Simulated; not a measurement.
# SiO2 (P3_121): C_Si, q = 0

How does the lattice of SiO2 (P3_121) respond to C_Si at charge 0, and which states lie at the filling edge? The model is a cell of 72 host atoms with 1 Si taken out and 1 C put in.

Calculated with an electronic-structure code; plane-wave PAW DFT, r2SCAN; relaxation and single points of a defect supercell.

## (1) The starting structure

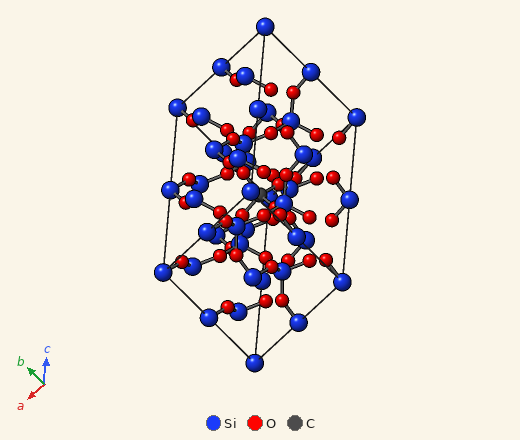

The cell as given, from a free direction (silicon blue, oxygen red, carbon dark grey). Bonds to atoms that aren't drawn are left out. Some periodic images of atoms are drawn too.

The cell holds 72 atoms: 23 Si, 48 O and 1 C. Cell: a = 9.842 Å, b = 9.842 Å, c = 10.833 Å, α = 90.0°, β = 90.0°, γ = 120.0°. It derives from SiO2 (space group P3_121). Nearest the centre at fractional (0.266, 0.266, 0.500): C10 at 0.00 Å, O9 at 1.61 Å, O14 at 1.61 Å, O16 at 1.62 Å, O4 at 1.62 Å, Si30 at 3.06 Å, Si38 at 3.06 Å, Si12 at 3.06 Å.

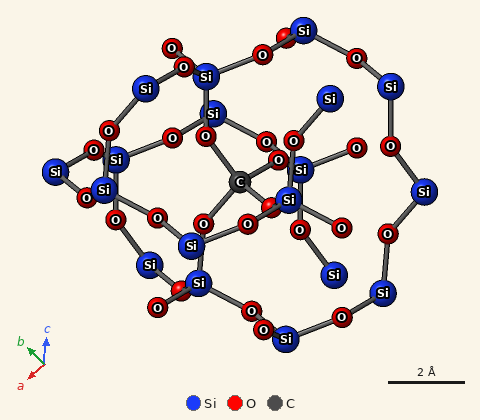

The atoms within 5 Å of the centre.

Coordinates:

```xyz
72
Lattice="9.8422 0.0000 0.0000 -4.9211 8.5236 0.0000 0.0000 0.0000 10.8331" Properties=species:S:1:pos:R:3 pbc="T T T"
Si    1.3066    2.2631    0.0000
Si   -1.1539    1.9987    3.6110
Si    2.3079    0.0000    1.8055
O     0.3072    1.7610    4.2497
O     0.7818    3.6474    0.6387
O    -1.0891    3.1152    2.4442
O     1.3715    1.1466    1.1668
O     3.2424    0.6144    2.9723
O     2.7678    2.5008    4.7778
C     1.3066    2.2631    5.4165
Si   -1.1539    1.9987    9.0276
Si    2.3079    0.0000    7.2220
O     0.3072    1.7610    9.6663
O     0.7818    3.6474    6.0552
O    -1.0891    3.1152    7.8608
O     1.3715    1.1466    6.5833
O     3.2424    0.6144    8.3889
O     2.7678    2.5008   10.1944
Si   -1.1539    6.5249    0.0000
Si   -3.6145    6.2605    3.6110
Si   -0.1527    4.2618    1.8055
O    -2.1533    6.0228    4.2497
O    -1.6787    7.9092    0.6387
O    -3.5496    7.3770    2.4442
O    -1.0891    5.4084    1.1668
O     0.7818    4.8762    2.9723
O     0.3072    6.7626    4.7778
Si   -1.1539    6.5249    5.4165
Si   -3.6145    6.2605    9.0276
Si   -0.1527    4.2618    7.2220
O    -2.1533    6.0228    9.6663
O    -1.6787    7.9092    6.0552
O    -3.5496    7.3770    7.8608
O    -1.0891    5.4084    6.5833
O     0.7818    4.8762    8.3889
O     0.3072    6.7626   10.1944
Si    6.2277    2.2631    0.0000
Si    3.7672    1.9987    3.6110
Si    7.2290    0.0000    1.8055
O     5.2283    1.7610    4.2497
O     5.7029    3.6474    0.6387
O     3.8320    3.1152    2.4442
O     6.2926    1.1466    1.1668
O     8.1635    0.6144    2.9723
O     7.6889    2.5008    4.7778
Si    6.2277    2.2631    5.4165
Si    3.7672    1.9987    9.0276
Si    7.2290    0.0000    7.2220
O     5.2283    1.7610    9.6663
O     5.7029    3.6474    6.0552
O     3.8320    3.1152    7.8608
O     6.2926    1.1466    6.5833
O     8.1635    0.6144    8.3889
O     7.6889    2.5008   10.1944
Si    3.7672    6.5249    0.0000
Si    1.3066    6.2605    3.6110
Si    4.7684    4.2618    1.8055
O     2.7678    6.0228    4.2497
O     3.2424    7.9092    0.6387
O     1.3715    7.3770    2.4442
O     3.8320    5.4084    1.1668
O     5.7029    4.8762    2.9723
O     5.2283    6.7626    4.7778
Si    3.7672    6.5249    5.4165
Si    1.3066    6.2605    9.0276
Si    4.7684    4.2618    7.2220
O     2.7678    6.0228    9.6663
O     3.2424    7.9092    6.0552
O     1.3715    7.3770    7.8608
O     3.8320    5.4084    6.5833
O     5.7029    4.8762    8.3889
O     5.2283    6.7626   10.1944
```

Known beforehand: the electronic dielectric constant, (2.49, 2.49, 2.52), and the static one, (4.64, 4.64, 4.86), computed on the host (DFPT, PBEsol, on the r2SCAN cell), and a cell off the functional's own equilibrium shifts the ionic part.

The cell's shortest repeat is 9.8 Å.

## (2) Relaxation, r2SCAN

Each atom starts 0.05 Å or so off its site in a random direction: a symmetric start keeps its symmetry, and would miss off-centre moves and Jahn–Teller distortions. Forces are taken at one point at (¼, ¼, ¼).

The input, q0.relax/input.yaml:

```yaml
crystal:
  lattice:
    - [4.92110207, 0.0, 0.0]
    - [-2.46055103, 4.2617994, 0.0]
    - [0.0, 0.0, 5.41653476]
  atoms:
    - { symbol: Si, position: [0.53102872, 0.53102872, 0.0] }
    - { symbol: Si, position: [0.0, 0.46897128, 0.66666667] }
    - { symbol: Si, position: [0.46897128, 0.0, 0.33333333] }
    - { symbol: O, position: [0.26903805, 0.413213, 0.78458424] }
    - { symbol: O, position: [0.586787, 0.85582505, 0.11791757] }
    - { symbol: O, position: [0.14417495, 0.73096195, 0.4512509] }
    - { symbol: O, position: [0.413213, 0.26903805, 0.21541576] }
    - { symbol: O, position: [0.73096195, 0.14417495, 0.5487491] }
    - { symbol: O, position: [0.85582505, 0.586787, 0.88208243] }
  supercell: [2, 2, 2]
  defects: [{ substitution: { at: 9, symbol: C } }]
basis:
  ecutwfc: 500
  xc_grid: 2
hamiltonian:
  xc: r2scan
  pseudopotentials: { kind: paw, paw: { folder: soft_1 } }
kpoints:
  mp_grid: { grid: [1, 1, 1], shift: [0.25, 0.25, 0.25] }
scf:
  occupations: { method: fixed }
  max_iter: 100
output:
  forces: true
  charged_corrections: { epsilon: [2.49, 2.49, 2.52], static_epsilon: [4.64, 4.64, 4.86] }
relax:
  f_tol: 0.02
  max_steps: 80
  random_displacement: { amplitude: 0.05, seed: 7418 }
checkpoint:
  write: "../q0.relax.run"
  compress: false
  write_wavefunctions: true
  write_every: 100000
```

Command:

```bash
> dft run input.yaml --threads 4 --pin off --max-ram 7536MiB --backend cpu --events-out ev --progress --plain --runs-dir out
```

Numbers of over 12 decimals in the logs are rounded to 6 here.

What it wrote:

```text
[... repeated set-up lines and file paths are left out, and long positions are rounded to six places ...]
Engine: dft, aarch64-unknown-linux-gnu
Pseudopotentials: kind: paw
Pseudopotential: Si, paw, valence charge 4, recommended cutoff 500 eV (meta_gga), soft_1/Si.paw
Pseudopotential: O, paw, valence charge 6, recommended cutoff 500 eV (meta_gga), soft_1/O.paw
Pseudopotential: C, paw, valence charge 4, recommended cutoff 500 eV (meta_gga), soft_1/C.paw
Functional definition: r2SCAN
  parameter k0 = 0.174
  parameter k1 = 0.065
  parameter a1 = 4.9479
  exchange = r2scan_x(k0 = k0, k1 = k1, a1 = a1)
  correlation = r2scan_c
Crystal: 72 atoms, lattice volume = 908.797 Å³
Basis set: ecut = 500 eV, 23025 PW (Γ), exchange–correlation on 144×144×160 points (8 copies of the dense FFT grid, shifted against one another)
Bands: 264, of which v1, the nominal top of the filled ones, is band 192 counted from 1 (191 counted from 0)
Symmetry: 1 space group operations
k-points: 1
Non-local potential: Si, projectors of the file, l = 0: 2, l = 1: 2, l = 2: 1
Non-local potential: O, projectors of the file, l = 0: 2, l = 1: 2, l = 2: 1
Non-local potential: C, projectors of the file, l = 0: 2, l = 1: 2, l = 2: 1
PAW form: soft (Blöchl's): semilocal exchange-correlation on the pseudo side does not see the compensation charge
PAW frozen core: Si, regenerated for the run's functional (the file was generated under x = pbe(κ = 0.804, μ = 0.219515), c = pbe(β = 0.066725))
PAW frozen core: O, regenerated for the run's functional (the file was generated under x = pbe(κ = 0.804, μ = 0.219515), c = pbe(β = 0.066725))
PAW frozen core: C, regenerated for the run's functional (the file was generated under x = pbe(κ = 0.804, μ = 0.219515), c = pbe(β = 0.066725))
PAW one-centre angular grid: Si, 302 points (default); XC on 160 Gauss nodes
PAW one-centre angular grid: O, 302 points (default); XC on 160 Gauss nodes
PAW one-centre angular grid: C, 302 points (default); XC on 219 of its mesh's 2255 points in the sphere
Initial density: superposition of atomic densities (chi_scale 0.1, normalization cell, long waves kept (reshape's long-wave potential 0.18 eV rms))
Initial wavefunctions: pseudopotential atomic-orbital guess
Functional: x = r2scan, c = r2scan; τ floored in thin density (d = 2e-4 eV/Å³)
SCF iter   1: F=—  HF=-42352.208073 eV  |F-HF|=—  |Δ(HF+E_count)|=         —  Δρ=1.31e-1  dr2=1.45e2  dr2_τ=1.62e1  ethr=3.10e-3  ⟨swp⟩=6.0  Hψ=863  notcnv=0  defer=70
preconditioner: auto → Resta (q_TF=auto, 2.363 Å⁻¹)  ε∞=2.6  [insulator: Δε(μ)=6.413 eV  Ē_g=19.114 eV  n_scr=212 (ndim 8)  ℏωp=24.1 eV  f_vac=0.007  ε∞_Penn≈2.6]
SCF iter   2: F=—  HF=-42318.364833 eV  |F-HF|=—  |Δ(HF+E_count)|=    3.38e1  Δρ=4.49e-2  dr2=8.78e0  dr2_τ=2.99e0  ethr=3.10e-3  ⟨swp⟩=4.0  Hψ=626  notcnv=0  defer=69
SCF iter   3: F=—  HF=-42321.236827 eV  |F-HF|=—  |Δ(HF+E_count)|=    2.87e0  Δρ=2.22e-2  dr2=2.38e0  dr2_τ=1.83e-1  ethr=2.29e-3  ⟨swp⟩=2.0  Hψ=276  notcnv=0  defer=68
SCF iter   4: F=—  HF=-42321.759719 eV  |F-HF|=—  |Δ(HF+E_count)|=   5.23e-1  Δρ=5.63e-3  dr2=2.29e-1  dr2_τ=3.36e-2  ethr=6.20e-4  ⟨swp⟩=3.0  Hψ=350  notcnv=0  defer=70
SCF iter   5: F=—  HF=-42321.719719 eV  |F-HF|=—  |Δ(HF+E_count)|=   4.00e-2  Δρ=1.30e-3  dr2=1.03e-2  dr2_τ=1.36e-3  ethr=5.96e-5  ⟨swp⟩=3.0  Hψ=358  notcnv=0  defer=70
SCF iter   6: F=—  HF=-42321.727028 eV  |F-HF|=—  |Δ(HF+E_count)|=   7.31e-3  Δρ=3.84e-4  dr2=1.15e-3  dr2_τ=1.44e-4  ethr=2.67e-6  ⟨swp⟩=3.0  Hψ=419  notcnv=0  defer=70
SCF iter   7: F=—  HF=-42321.728180 eV  |F-HF|=—  |Δ(HF+E_count)|=   1.15e-3  Δρ=1.49e-4  dr2=1.52e-4  dr2_τ=2.14e-5  ethr=2.99e-7  ⟨swp⟩=2.0  Hψ=391  notcnv=0  defer=70
SCF iter   8: F=—  HF=-42321.728210 eV  |F-HF|=—  |Δ(HF+E_count)|=   3.04e-5  Δρ=4.16e-5  dr2=1.17e-5  dr2_τ=1.72e-6  ethr=3.96e-8  ⟨swp⟩=2.0  Hψ=389  notcnv=0  defer=70
SCF iter   9: F=-42321.728219 eV  HF=-42321.728219 eV  |F-HF|=3.00e-7  |Δ(HF+E_count)|=   8.19e-6  Δρ=1.46e-5  dr2=1.55e-6  dr2_τ=2.00e-7  ethr=2.60e-9  ⟨swp⟩=4.0  Hψ=796  notcnv=0
SCF 1 converged in 9 iterations: F = -42321.728219 eV  dr2 = 1.55e-6
  greatest PAW one-centre occupation: 0.872 electrons in one spin orbital (limit 2), on the O atom at site 43 (counted from 0), in its partial waves of l = 0
relax step   1: F+E_penalty+E_count = -42321.72821881 eV  Δ(F+E_penalty+E_count) = +0.000e0 eV  max|allowed force component| = 5.241e0 eV/Å  Δτ_max = 0.0000 Å  (9 SCF iters, dr2 threshold 1.00e-5 eV, accepted)
[... the SCF cycles and remarks between the steps are left out from here to the last step ...]
relax step   2: F+E_penalty+E_count = -42325.90749291 eV  Δ(F+E_penalty+E_count) = -4.179e0 eV  max|allowed force component| = 3.054e0 eV/Å  Δτ_max = 0.1810 Å  (6 SCF iters, dr2 threshold 1.00e-4 eV, accepted)
relax step   3: F+E_penalty+E_count = -42327.73670444 eV  Δ(F+E_penalty+E_count) = -1.829e0 eV  max|allowed force component| = 5.972e-1 eV/Å  Δτ_max = 0.2000 Å  (6 SCF iters, dr2 threshold 1.00e-4 eV, accepted)
relax step   4: F+E_penalty+E_count = -42327.75951165 eV  Δ(F+E_penalty+E_count) = -2.281e-2 eV  max|allowed force component| = 6.812e-1 eV/Å  Δτ_max = 0.1626 Å  (6 SCF iters, dr2 threshold 2.23e-5 eV, accepted)
relax step   5: F+E_penalty+E_count = -42327.83848721 eV  Δ(F+E_penalty+E_count) = -7.898e-2 eV  max|allowed force component| = 6.531e-2 eV/Å  Δτ_max = 0.0772 Å  (6 SCF iters, dr2 threshold 2.90e-5 eV, accepted)
relax step   6: F+E_penalty+E_count = -42327.85644598 eV  Δ(F+E_penalty+E_count) = -1.796e-2 eV  max|allowed force component| = 4.514e-2 eV/Å  Δτ_max = 0.0807 Å  (9 SCF iters, accepted)
relax step   7: F+E_penalty+E_count = -42327.85803834 eV  Δ(F+E_penalty+E_count) = -1.592e-3 eV  max|allowed force component| = 2.892e-2 eV/Å  Δτ_max = 0.0194 Å  (8 SCF iters, accepted)
SCF iter   1: F=—  HF=-42327.856902 eV  |F-HF|=—  |Δ(HF+E_count)|=         —  Δρ=3.97e-4  dr2=1.01e-3  dr2_τ=1.31e-2  ethr=2.49e-6  ⟨swp⟩=5.0  Hψ=524  notcnv=0  defer=70
SCF iter   2: F=—  HF=-42327.857584 eV  |F-HF|=—  |Δ(HF+E_count)|=   6.82e-4  Δρ=2.40e-4  dr2=3.93e-4  dr2_τ=1.54e-5  ethr=2.63e-7  ⟨swp⟩=2.0  Hψ=455  notcnv=0  defer=70
SCF iter   3: F=—  HF=-42327.857511 eV  |F-HF|=—  |Δ(HF+E_count)|=   7.21e-5  Δρ=1.02e-4  dr2=6.17e-5  dr2_τ=9.79e-6  ethr=1.02e-7  ⟨swp⟩=2.0  Hψ=379  notcnv=0  defer=67
SCF iter   4: F=—  HF=-42327.858260 eV  |F-HF|=—  |Δ(HF+E_count)|=   7.49e-4  Δρ=4.22e-5  dr2=8.60e-6  dr2_τ=8.51e-7  ethr=1.61e-8  ⟨swp⟩=2.0  Hψ=322  notcnv=0  defer=66
SCF iter   5: F=—  HF=-42327.858261 eV  |F-HF|=—  |Δ(HF+E_count)|=   1.29e-6  Δρ=1.53e-5  dr2=1.88e-6  dr2_τ=2.45e-7  ethr=2.24e-9  ⟨swp⟩=2.0  Hψ=379  notcnv=0  defer=66
SCF iter   6: F=—  HF=-42327.858261 eV  |F-HF|=—  |Δ(HF+E_count)|=   3.83e-7  Δρ=5.25e-6  dr2=2.08e-7  dr2_τ=5.53e-9  ethr=4.89e-10  ⟨swp⟩=2.0  Hψ=322  notcnv=0  defer=66
SCF iter   7: F=-42327.858261 eV  HF=-42327.858261 eV  |F-HF|=9.32e-9  |Δ(HF+E_count)|=   7.22e-8  Δρ=1.47e-6  dr2=1.50e-8  dr2_τ=1.17e-9  ethr=2.60e-11  ⟨swp⟩=4.0  Hψ=803  notcnv=0
SCF 8 converged in 7 iterations: F = -42327.858261 eV  dr2 = 1.50e-8
relax step   8: F+E_penalty+E_count = -42327.85826085 eV  Δ(F+E_penalty+E_count) = -2.225e-4 eV  max|allowed force component| = 6.824e-3 eV/Å  Δτ_max = 0.0051 Å  (7 SCF iters, accepted)
NSCF: frozen V_eff on 1 k-points
the band table was solved once a step of the walk had ended and its energy, with any forces and stress, was formed, with the checks that follow a solve (1458 applications of the Hamiltonian). They found nothing against the state; [...]
iter 1 solved again at ethr=3.93e-12 eV; its pass at ethr=3.10e-3 eV (dr2=1.51e-8 eV) is discarded
SCF iter   1: F=—  HF=-42327.858261 eV  |F-HF|=—  |Δ(HF+E_count)|=         —  Δρ=1.47e-6  dr2=1.50e-8  dr2_τ=1.16e-9  ethr=3.93e-12  ⟨swp⟩=2.0  Hψ=919  notcnv=0
SCF iter   2: F=-42327.858261 eV  HF=-42327.858261 eV  |F-HF|=7.93e-10  |Δ(HF+E_count)|=   3.83e-9  Δρ=5.18e-7  dr2=2.28e-9  dr2_τ=1.87e-10  ethr=3.91e-12  ⟨swp⟩=3.0  Hψ=604  notcnv=0
SCF 9 converged in 2 iterations: F = -42327.858261 eV  dr2 = 2.28e-9
NSCF: frozen V_eff on 1 k-points
the band table was solved once a step of the walk had ended and its energy, with any forces and stress, was formed, with the checks that follow a solve (938 applications of the Hamiltonian). They found nothing against the state; [...]
SCF converged after 2 iterations
Free energy (F): -42327.858261 eV
Harris-Foulkes:  -42327.858261 eV  (|F-HF|=7.93e-10)
Internal energy: -42327.858261 eV  (E = F + TS)
E sigma→0 (E₀):  -42327.858261 eV
Fermi energy:    2.053021 eV
--- Per-component energies (eV) ---
  E_band       = -2003.240011
  E_kinetic    = 9430.935687
  E_local      = -23909.314131  (includes V_loc(G=0)·N_el)
  E_nonlocal   = 2990.878723
  E_hartree    = 8797.635503
  E_xc         = -4707.786415
  E_vxc        = -6225.906484  (∫ρ·V_xc dr)
  E_paw        = -19986.527276  (= ΣΔE_a)
  E_vpaw       = -2275.370177  (= ΣTr[D̂ρ^β])
  E_aug_tail   = 0.013503  (compensation charges beyond the density's cutoff)
  E_vtau       = 390.251706  (kinetic-family band-sum trace: ∫τ·v_τ [+ j·A + Jᵃ·Aᵃ] dr)
  E_ewald      = -14940.377945
  E_core_change = -3.315909  (= ΣΔE_core)
  E_smearing   = -0.000000  (= −TS)
  E_closure    = -0.000000  (closes the sum)
  Σ components = -42327.858261   (vs F -42327.858261, Δ=0.00e0)
--- Forces (eV/Å), atoms counted from 1 ---
  atom   1  Si    -0.00049786    -0.00030384    -0.00133175
  atom   2  Si    -0.00406120     0.00273588     0.00273755
  [... 1 atom left out ...]
  atom   4  O      0.00359755    -0.00032444     0.00251764
  [... 4 atoms left out ...]
  atom   9  O      0.00331510    -0.00082887    -0.00368989
  atom  10  C     -0.00064859    -0.00359534     0.00046991
  [... 1 atom left out ...]
  atom  12  Si     0.00376287    -0.00063195    -0.00059076
  [... 1 atom left out ...]
  atom  14  O     -0.00235051     0.00377291     0.00360542
  [... 1 atom left out ...]
  atom  16  O     -0.00122806     0.00192928    -0.00280036
  [... 13 atoms left out ...]
  atom  30  Si    -0.00168326    -0.00295370    -0.00637793
  [... 1 atom left out ...]
  atom  32  O     -0.00082318     0.00041494     0.00037431
  [... 5 atoms left out ...]
  atom  38  Si    -0.00173859    -0.00042508     0.00682546
  [... 34 atoms left out ...]
  max |Σ_I F_I| component: 1.30e-3 eV/Å
--- Band table (eV) ---
  k-point 0: bands = ["-20.4323", "-18.2326", "-18.1107", "-18.0877", [... 256 left out ...] "14.7786", "14.8455", "14.8837", "14.9772"]
--- Relaxed structure (8 steps of the walk, 8 accepted, 0 SCFs on fresh bases) ---
  F+E_penalty+E_count = -42327.85826085 eV   max|allowed force component| = 6.824e-3 eV/Å
  atoms:
    - { symbol: Si, position: [0.260045, 0.259530, -0.000445] }
    - { symbol: Si, position: [0.011782, 0.233445, 0.342712] }
    [... 1 atom left out ...]
    - { symbol: O, position: [0.146028, 0.202826, 0.405190] }
    [... 4 atoms left out ...]
    - { symbol: O, position: [0.400281, 0.281791, 0.454694] }
    - { symbol: C, position: [0.257219, 0.256685, 0.499556] }
    [... 1 atom left out ...]
    - { symbol: Si, position: [0.233989, 0.011281, 0.656425] }
    [... 1 atom left out ...]
    - { symbol: O, position: [0.282366, 0.399766, 0.544412] }
    [... 1 atom left out ...]
    - { symbol: O, position: [0.203362, 0.145514, 0.593928] }
    [... 13 atoms left out ...]
    - { symbol: Si, position: [0.236595, 0.482417, 0.655870] }
    [... 1 atom left out ...]
    - { symbol: O, position: [0.278172, 0.917225, 0.557236] }
    [... 5 atoms left out ...]
    - { symbol: Si, position: [0.482939, 0.236040, 0.343231] }
    [... 34 atoms left out ...]
```

It took 2.1 min on 4 threads of Arm Neoverse V2, shared host; peak memory 2.1 GiB.

Relaxation path:

```
step  energy less that of the first step (eV)  largest force component (eV/Å)
   1                                   0.0000                          5.2407
   2                                  -4.1793                          3.0539
   3                                  -6.0085                          0.5972
   4                                  -6.0313                          0.6813
   5                                  -6.1103                          0.0653
   6                                  -6.1282                          0.0451
   7                                  -6.1298                          0.0289
   8                                  -6.1300                          0.0068
```

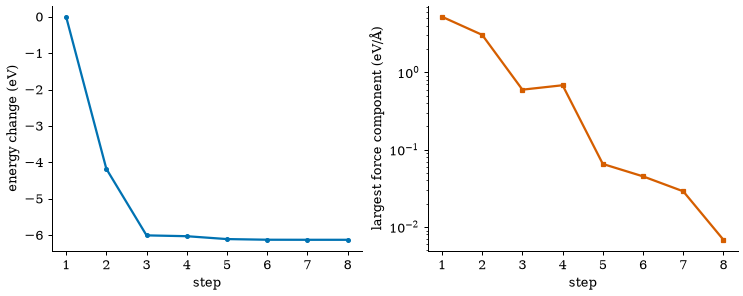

Energy and largest force along the relaxation.

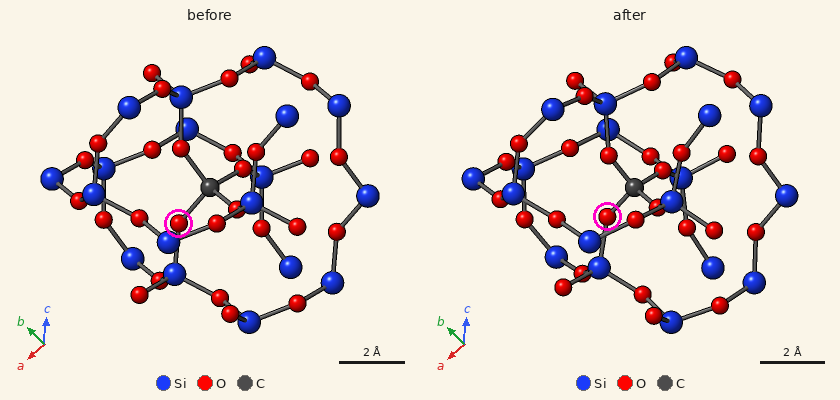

Before and after: the atoms that start within 5 Å of the centre. O9, which moves most, is ringed if it is among them.

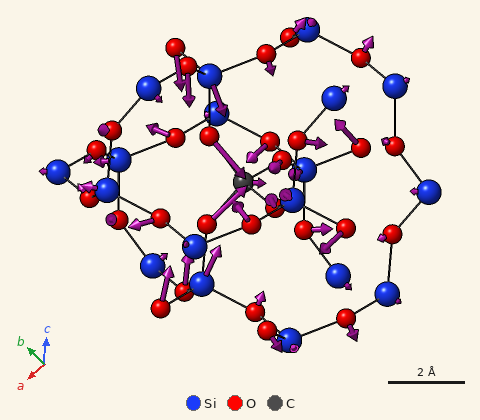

Displacements in the relaxation from the typed sites near the centre, exaggerated, the mean shift taken out; the longest in the cell stands for 0.28 Å.

The atoms that moved most (Å, from the sites as typed, ahead of the random displacement, the mean shift of all atoms taken out):

```
atom      dx      dy      dz  length
  O9  -0.220  -0.098   0.153   0.285
 O14   0.025  -0.239  -0.153   0.285
 O33  -0.099   0.207   0.034   0.232
 O44   0.228   0.017  -0.034   0.231
 O42  -0.170   0.054   0.138   0.225
 O35   0.131  -0.120  -0.138   0.225
 O34   0.153  -0.107  -0.115   0.219
 O40  -0.169   0.079   0.115   0.219
```

The largest force component ends at 0.0068 eV/Å, within the tolerance of 0.02 eV/Å. The energy fell by 6.13 eV, counted from the randomly displaced start.

Neighbours of C10 at the end:

```
atom  distance (Å)
  O9         1.390
 O14         1.390
 O16         1.394
  O4         1.394
Si12         2.867
 Si2         2.867
Si30         2.880
Si38         2.880
```

(Part 1 of 2 ends here.)

[Logs are printed without paths, hosts, clocks, repeated set-up lines and the standing remarks that a program may print on its own settings, such as how far it seeks lower states.]

[Hosts, paths, dates, database ids (printed as entryN), source tags and the programs' standing remarks are cut or masked in the printed files.]

[A defect's name tells the site on which it was built; relaxed atoms can leave that site.]

[For some hosts the program warned that the k-mesh of the response run may be too coarse for force constants and the static dielectric constant; such warnings are not shown here.]
